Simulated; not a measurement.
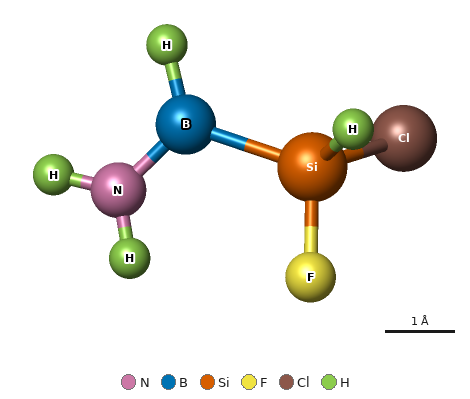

The structure as given in the input (ball-and-stick view, seen at a tilt). Bond lengths as drawn: B–H 1.20 Å, B–N 1.38 Å, B–Si 2.01 Å, Cl–Si 2.06 Å, F–Si 1.61 Å, H–N 1.01 Å and H–Si 1.48 Å.

## Molecular dynamics, with input and output: BSiNH₄ClF (part 1 of 2)

BSiNH₄ClF, computed with UKS r2SCAN/6-31G*.

The geometry comes from this level: PBE0-D4/def2-TZVP.

The input
```yaml
crystal:
  periodic: [false, false, false]
  atoms:
    - {symbol: N, position_ang: [0.552444, -0.810857, -1.309838]}
    - {symbol: B, position_ang: [-0.186257, -0.830868, -0.141867]}
    - {symbol: Si, position_ang: [-0.172824, 0.809386, 1.014875]}
    - {symbol: F, position_ang: [0.832045, 1.886798, 0.372428]}
    - {symbol: Cl, position_ang: [-2.044020, 1.663564, 1.039505]}
    - {symbol: H, position_ang: [0.586154, -1.583247, -1.955905]}
    - {symbol: H, position_ang: [1.100879, -0.018074, -1.603527]}
    - {symbol: H, position_ang: [-0.812522, -1.812300, 0.134929]}
    - {symbol: H, position_ang: [0.232702, 0.649299, 2.432200]}
basis:
  gaussian: {orbitals: "6-31G*"}
magnetization: {spin_polarized: true, initial_magnetization: 0}
hamiltonian: {xc: {name: r2SCAN}}
md: {timestep: 0.5 fs, n_steps: 50, ensemble: nve, temperature: 300, initial_velocities: maxwell_boltzmann, seed: 212}
```

Run as:
```bash
dft run in.yaml --threads 4 --pin off --events-out ev --progress --plain --max-ram 10444MiB
```

Output
```
Functional definition: r2SCAN
  name "r2SCAN"
  cite "Furness, Kaplan, Ning, Perdew & Sun, J. Phys. Chem. Lett. 11, 8208 (2020) doi:10.1021/acs.jpclett.0c02405"
  cite "Furness, Kaplan, Ning, Perdew & Sun, J. Phys. Chem. Lett. 11, 9248 (2020) doi:10.1021/acs.jpclett.0c03077"
  parent r2scan
  parameter k0 = 0.174
  parameter k1 = 0.065
  parameter a1 = 4.9479
  exchange = r2scan_x(k0 = k0, k1 = k1, a1 = a1)
  correlation = r2scan_c
1058 factors; their error is unknown
mean field evaluation 1: about -25341.7885 eV, gradient 3.9e1 eV
mean field evaluation 2: about -25328.2260 eV, gradient 6.6e1 eV
mean field evaluation 4: about -25347.5027 eV, gradient 2.2e0 eV
mean field evaluation 8: about -25347.4573 eV, gradient 1.6e-1 eV
mean field evaluation 16: about -25347.4574 eV, gradient 3.4e-5 eV
mean field -25347.45742707 eV, -931.5018793212 hartree, gradient 3.4e-5 eV, S^2 0.000000; 0 other end points of the search recorded, 0 dependent functions left out
the calculation of the forces begins
reference -25347.45743750 eV, -931.5018797045 hartree; 28, 28 occupied and 63, 63 virtual orbitals, 1058 factors
md step     0: t =     0.00 fs  T =   300.0 K  F+E_penalty+E_count = -25347.45742707 eV  E_kin = 0.271446 eV  conserved = -25347.18598107 eV  (32 SCF iters)
these checks for a lower state are left out or cut short: starts, cluster_reference, orbital_swaps, neighbouring_geometries, increment
1058 factors; their error is unknown
mean field -25347.45344025 eV, -931.5017328082 hartree, gradient 1.5e-5 eV, S^2 0.000000; 0 other end points of the search recorded, 0 dependent functions left out
the calculation of the forces begins
reference -25347.45345070 eV, -931.5017331924 hartree; 28, 28 occupied and 63, 63 virtual orbitals, 1058 factors
md step     1: t =     0.50 fs  T =   295.6 K  F+E_penalty+E_count = -25347.45344025 eV  E_kin = 0.267446 eV  conserved = -25347.18599425 eV  (34 SCF iters)
[... from here on the SCF iterations and repeated set-up lines of each step are left out, up to the last step ...]
md step     2: t =     1.00 fs  T =   281.9 K  F+E_penalty+E_count = -25347.44099986 eV  E_kin = 0.255083 eV  conserved = -25347.18591725 eV  (35 SCF iters)
md step     3: t =     1.50 fs  T =   260.6 K  F+E_penalty+E_count = -25347.42151226 eV  E_kin = 0.235766 eV  conserved = -25347.18574667 eV  (34 SCF iters)
md step     4: t =     2.00 fs  T =   234.6 K  F+E_penalty+E_count = -25347.39781096 eV  E_kin = 0.212299 eV  conserved = -25347.18551169 eV  (34 SCF iters)
md step     5: t =     2.50 fs  T =   208.2 K  F+E_penalty+E_count = -25347.37368454 eV  E_kin = 0.188416 eV  conserved = -25347.18526900 eV  (35 SCF iters)
md step     6: t =     3.00 fs  T =   185.6 K  F+E_penalty+E_count = -25347.35299653 eV  E_kin = 0.167913 eV  conserved = -25347.18508391 eV  (34 SCF iters)
md step     7: t =     3.50 fs  T =   169.8 K  F+E_penalty+E_count = -25347.33867689 eV  E_kin = 0.153670 eV  conserved = -25347.18500673 eV  (34 SCF iters)
md step     8: t =     4.00 fs  T =   162.3 K  F+E_penalty+E_count = -25347.33195012 eV  E_kin = 0.146897 eV  conserved = -25347.18505323 eV  (35 SCF iters)
md step     9: t =     4.50 fs  T =   162.3 K  F+E_penalty+E_count = -25347.33209084 eV  E_kin = 0.146891 eV  conserved = -25347.18519989 eV  (34 SCF iters)
md step    10: t =     5.00 fs  T =   167.3 K  F+E_penalty+E_count = -25347.33678131 eV  E_kin = 0.151386 eV  conserved = -25347.18539498 eV  (35 SCF iters)
md step    11: t =     5.50 fs  T =   173.9 K  F+E_penalty+E_count = -25347.34291007 eV  E_kin = 0.157332 eV  conserved = -25347.18557777 eV  (35 SCF iters)
md step    12: t =     6.00 fs  T =   178.8 K  F+E_penalty+E_count = -25347.34751751 eV  E_kin = 0.161819 eV  conserved = -25347.18569834 eV  (35 SCF iters)
md step    13: t =     6.50 fs  T =   180.0 K  F+E_penalty+E_count = -25347.34858738 eV  E_kin = 0.162857 eV  conserved = -25347.18573087 eV  (35 SCF iters)
md step    14: t =     7.00 fs  T =   176.6 K  F+E_penalty+E_count = -25347.34547147 eV  E_kin = 0.159793 eV  conserved = -25347.18567816 eV  (35 SCF iters)
md step    15: t =     7.50 fs  T =   169.4 K  F+E_penalty+E_count = -25347.33886229 eV  E_kin = 0.153294 eV  conserved = -25347.18556783 eV  (34 SCF iters)
md step    16: t =     8.00 fs  T =   160.2 K  F+E_penalty+E_count = -25347.33036539 eV  E_kin = 0.144922 eV  conserved = -25347.18544293 eV  (36 SCF iters)
md step    17: t =     8.50 fs  T =   150.9 K  F+E_penalty+E_count = -25347.32184900 eV  E_kin = 0.136507 eV  conserved = -25347.18534216 eV  (35 SCF iters)
md step    18: t =     9.00 fs  T =   143.2 K  F+E_penalty+E_count = -25347.31484508 eV  E_kin = 0.129559 eV  conserved = -25347.18528595 eV  (33 SCF iters)
md step    19: t =     9.50 fs  T =   138.1 K  F+E_penalty+E_count = -25347.31022663 eV  E_kin = 0.124956 eV  conserved = -25347.18527070 eV  (36 SCF iters)
md step    20: t =    10.00 fs  T =   135.9 K  F+E_penalty+E_count = -25347.30824575 eV  E_kin = 0.122968 eV  conserved = -25347.18527776 eV  (36 SCF iters)
md step    21: t =    10.50 fs  T =   136.5 K  F+E_penalty+E_count = -25347.30881319 eV  E_kin = 0.123527 eV  conserved = -25347.18528645 eV  (36 SCF iters)
md step    22: t =    11.00 fs  T =   139.8 K  F+E_penalty+E_count = -25347.31180482 eV  E_kin = 0.126517 eV  conserved = -25347.18528740 eV  (36 SCF iters)
md step    23: t =    11.50 fs  T =   145.8 K  F+E_penalty+E_count = -25347.31720589 eV  E_kin = 0.131920 eV  conserved = -25347.18528562 eV  (36 SCF iters)
md step    24: t =    12.00 fs  T =   154.4 K  F+E_penalty+E_count = -25347.32503772 eV  E_kin = 0.139741 eV  conserved = -25347.18529641 eV  (36 SCF iters)
md step    25: t =    12.50 fs  T =   165.6 K  F+E_penalty+E_count = -25347.33512932 eV  E_kin = 0.149794 eV  conserved = -25347.18533558 eV  (36 SCF iters)
md step    26: t =    13.00 fs  T =   178.4 K  F+E_penalty+E_count = -25347.34686767 eV  E_kin = 0.161454 eV  conserved = -25347.18541345 eV  (35 SCF iters)
md step    27: t =    13.50 fs  T =   191.8 K  F+E_penalty+E_count = -25347.35904838 eV  E_kin = 0.173521 eV  conserved = -25347.18552734 eV  (35 SCF iters)
md step    28: t =    14.00 fs  T =   203.7 K  F+E_penalty+E_count = -25347.36992658 eV  E_kin = 0.184267 eV  conserved = -25347.18565918 eV  (36 SCF iters)
md step    29: t =    14.50 fs  T =   211.9 K  F+E_penalty+E_count = -25347.37750625 eV  E_kin = 0.191729 eV  conserved = -25347.18577763 eV  (36 SCF iters)
md step    30: t =    15.00 fs  T =   214.6 K  F+E_penalty+E_count = -25347.38003763 eV  E_kin = 0.194194 eV  conserved = -25347.18584348 eV  (36 SCF iters)
md step    31: t =    15.50 fs  T =   210.9 K  F+E_penalty+E_count = -25347.37662085 eV  E_kin = 0.190798 eV  conserved = -25347.18582256 eV  (36 SCF iters)
md step    32: t =    16.00 fs  T =   201.2 K  F+E_penalty+E_count = -25347.36771799 eV  E_kin = 0.182016 eV  conserved = -25347.18570227 eV  (35 SCF iters)
md step    33: t =    16.50 fs  T =   187.7 K  F+E_penalty+E_count = -25347.35532624 eV  E_kin = 0.169823 eV  conserved = -25347.18550296 eV  (35 SCF iters)
md step    34: t =    17.00 fs  T =   173.9 K  F+E_penalty+E_count = -25347.34262965 eV  E_kin = 0.157349 eV  conserved = -25347.18528093 eV  (36 SCF iters)
md step    35: t =    17.50 fs  T =   163.6 K  F+E_penalty+E_count = -25347.33312012 eV  E_kin = 0.148010 eV  conserved = -25347.18510998 eV  (36 SCF iters)
md step    36: t =    18.00 fs  T =   159.6 K  F+E_penalty+E_count = -25347.32946212 eV  E_kin = 0.144411 eV  conserved = -25347.18505145 eV  (35 SCF iters)
md step    37: t =    18.50 fs  T =   162.9 K  F+E_penalty+E_count = -25347.33256262 eV  E_kin = 0.147438 eV  conserved = -25347.18512495 eV  (33 SCF iters)
md step    38: t =    19.00 fs  T =   172.4 K  F+E_penalty+E_count = -25347.34127351 eV  E_kin = 0.155973 eV  conserved = -25347.18530014 eV  (35 SCF iters)
md step    39: t =    19.50 fs  T =   184.9 K  F+E_penalty+E_count = -25347.35285337 eV  E_kin = 0.167341 eV  conserved = -25347.18551259 eV  (34 SCF iters)
md step    40: t =    20.00 fs  T =   197.0 K  F+E_penalty+E_count = -25347.36395032 eV  E_kin = 0.178256 eV  conserved = -25347.18569403 eV  (35 SCF iters)
md step    41: t =    20.50 fs  T =   205.4 K  F+E_penalty+E_count = -25347.37165640 eV  E_kin = 0.185859 eV  conserved = -25347.18579737 eV  (34 SCF iters)
md step    42: t =    21.00 fs  T =   208.3 K  F+E_penalty+E_count = -25347.37424181 eV  E_kin = 0.188432 eV  conserved = -25347.18580976 eV  (34 SCF iters)
md step    43: t =    21.50 fs  T =   205.2 K  F+E_penalty+E_count = -25347.37138219 eV  E_kin = 0.185635 eV  conserved = -25347.18574680 eV  (35 SCF iters)
md step    44: t =    22.00 fs  T =   197.1 K  F+E_penalty+E_count = -25347.36393687 eV  E_kin = 0.178297 eV  conserved = -25347.18564037 eV  (34 SCF iters)
md step    45: t =    22.50 fs  T =   185.6 K  F+E_penalty+E_count = -25347.35346578 eV  E_kin = 0.167941 eV  conserved = -25347.18552485 eV  (35 SCF iters)
md step    46: t =    23.00 fs  T =   172.7 K  F+E_penalty+E_count = -25347.34170222 eV  E_kin = 0.156276 eV  conserved = -25347.18542599 eV  (34 SCF iters)
md step    47: t =    23.50 fs  T =   160.0 K  F+E_penalty+E_count = -25347.33015184 eV  E_kin = 0.144796 eV  conserved = -25347.18535612 eV  (35 SCF iters)
md step    48: t =    24.00 fs  T =   148.7 K  F+E_penalty+E_count = -25347.31990071 eV  E_kin = 0.134589 eV  conserved = -25347.18531215 eV  (35 SCF iters)
md step    49: t =    24.50 fs  T =   139.7 K  F+E_penalty+E_count = -25347.31164665 eV  E_kin = 0.126363 eV  conserved = -25347.18528320 eV  (35 SCF iters)
these checks for a lower state are left out or cut short: starts, cluster_reference, orbital_swaps, neighbouring_geometries, increment
1058 factors; their error is unknown
mean field -25347.30587338 eV, -931.4963098257 hartree, gradient 1.6e-5 eV, S^2 0.000000; 0 other end points of the search recorded, 0 dependent functions left out
the calculation of the forces begins
reference -25347.30588373 eV, -931.4963102060 hartree; 28, 28 occupied and 63, 63 virtual orbitals, 1058 factors
1058 factors; their error is unknown
mean field evaluation 416: about -25347.3059 eV, gradient 9.9e-3 eV
mean field -25347.30587338 eV, -931.4963098257 hartree, gradient 1.6e-5 eV, S^2 0.000000; 1 other end points of the search recorded, 0 dependent functions left out
the calculation of the forces begins
reference -25347.30588373 eV, -931.4963102060 hartree; 28, 28 occupied and 63, 63 virtual orbitals, 1058 factors
md step    50: t =    25.00 fs  T =   133.3 K  F+E_penalty+E_count = -25347.30587338 eV  E_kin = 0.120618 eV  conserved = -25347.18525507 eV  (33 SCF iters)
```

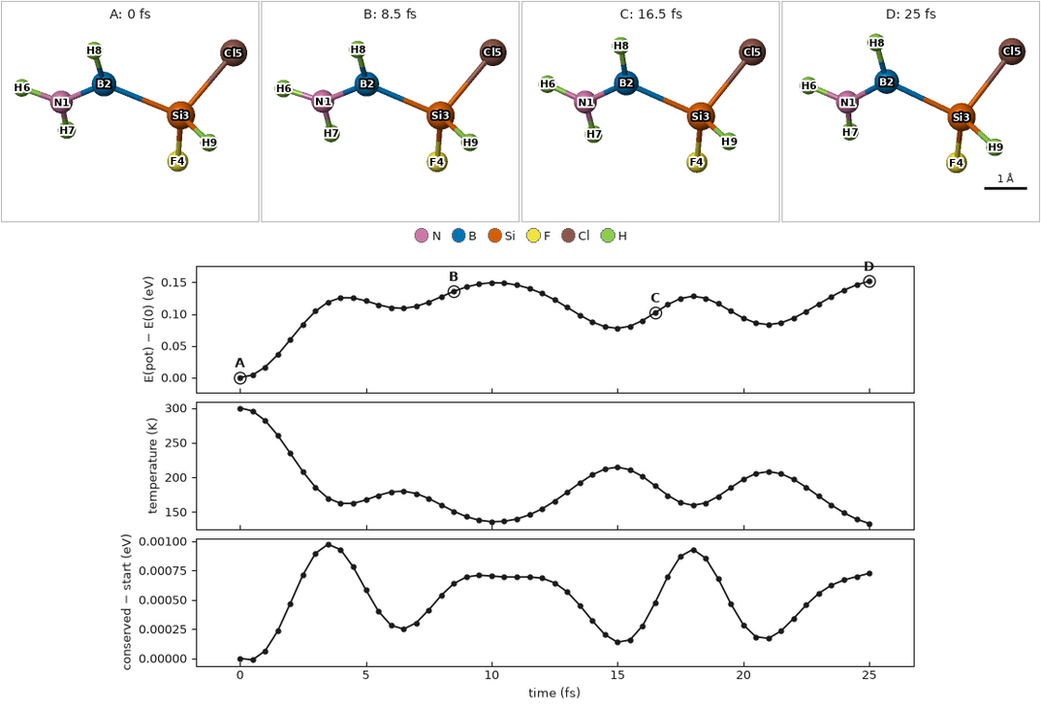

Frames of the molecular dynamics (ball-and-stick, seen at a tilt) above the curves, on which the letters mark them. The trajectory kept here has 51 frames over 25 fs. The temperature starts at 300 K, ranges from 133 to 300 K and averages 182 K over the second half. The potential energy ends 0.152 eV above its first value. The conserved quantity stays within 0.00099 eV. After an unweighted best fit of the last frame on the first, the root-mean-square displacement is 0.11 Å.

```
Total energy: -25347.30588373 eV, -931.4963102060 hartree
Atom 0 at     0.501567    -0.704702    -1.242461 Å, force     0.241178    -0.792232    -1.190150 eV/Å
Atom 1 at    -0.267467    -0.837148    -0.102707 Å, force     0.125683     0.811003     0.282502 eV/Å
Atom 2 at    -0.132065     0.809607     1.036880 Å, force     0.164934     0.095052     1.309433 eV/Å
Atom 3 at     0.882759     1.877802     0.335558 Å, force    -0.241162    -0.325717     0.073203 eV/Å
Atom 4 at    -2.051344     1.617420     1.002296 Å, force     0.082837     0.120446     0.056219 eV/Å
Atom 5 at     0.467735    -1.417406    -1.963338 Å, force    -0.114955    -0.167922    -0.048970 eV/Å
Atom 6 at     1.111907     0.037395    -1.566863 Å, force    -0.084123     0.302283     0.656146 eV/Å
Atom 7 at    -1.018902    -1.759131     0.024246 Å, force     0.155465    -0.071527     0.075201 eV/Å
Atom 8 at     0.290452     0.753272     2.547812 Å, force    -0.329855     0.028614    -1.213583 eV/Å
Dipole moment:     0.425431    -0.497420    -0.456513 e Å
```

Trajectory as extended XYZ (Å, eV, eV/Å), 23 of the 51 frames kept, from step=0 to step=50
```
9
Properties=species:S:1:pos:R:3:forces:R:3 step=0 time_fs=0.0 energy=-25347.45743 temperature=300.0
N     0.5524   -0.8109   -1.3098    0.0467   0.0254  -0.0324
B    -0.1863   -0.8309   -0.1419   -0.2062   0.0235   0.3300
Si   -0.1728    0.8094    1.0149    0.0170  -0.4087   0.0865
F     0.8320    1.8868    0.3724    0.3293   0.3306  -0.2422
Cl   -2.0440    1.6636    1.0395   -0.3039   0.1168   0.0233
H     0.5862   -1.5832   -1.9559    0.0178  -0.1924  -0.1783
H     1.1009   -0.0181   -1.6035    0.1438   0.2047  -0.0809
H    -0.8125   -1.8123    0.1349   -0.0327  -0.0743  -0.0084
H     0.2327    0.6493    2.4322   -0.0118  -0.0254   0.1025
9
Properties=species:S:1:pos:R:3:forces:R:3 step=2 time_fs=1.0 energy=-25347.44100 temperature=281.9
N     0.5478   -0.8094   -1.3065    0.3065   0.0749  -0.3946
B    -0.1883   -0.8244   -0.1355   -0.2267  -0.2527   0.1507
Si   -0.1712    0.8084    1.0152   -0.1367  -0.2334  -0.4589
F     0.8335    1.8862    0.3711    0.3156   0.3128  -0.2210
Cl   -2.0438    1.6614    1.0380   -0.2941   0.1118   0.0208
H     0.5981   -1.5580   -1.9894   -0.1354  -0.1128   0.1707
H     1.1122   -0.0200   -1.5903    0.0302   0.1898   0.0350
H    -0.8179   -1.8076    0.1396   -0.0240  -0.0104  -0.0135
H     0.2220    0.6471    2.4026    0.1647  -0.0802   0.7107
9
Properties=species:S:1:pos:R:3:forces:R:3 step=5 time_fs=2.5 energy=-25347.37368 temperature=208.2
N     0.5412   -0.8072   -1.3022    0.7110   0.2126  -0.9025
B    -0.1917   -0.8151   -0.1257   -0.2296  -0.6445  -0.1561
Si   -0.1690    0.8067    1.0154   -0.3079   0.0348  -1.0831
F     0.8360    1.8856    0.3689    0.2824   0.2704  -0.1792
Cl   -2.0436    1.6582    1.0357   -0.2739   0.1036   0.0163
H     0.6131   -1.5219   -2.0354   -0.3494   0.0199   0.6915
H     1.1292   -0.0197   -1.5696   -0.1911   0.0712   0.2021
H    -0.8264   -1.8005    0.1463   -0.0154   0.0762  -0.0174
H     0.2092    0.6423    2.3726    0.3739  -0.1441   1.4283
```

Run time: the run behind this (9 atoms in its input) needed 4.3 min of wall time on 4 threads of Arm Neoverse N1. The host was shared, and the program was a development build.
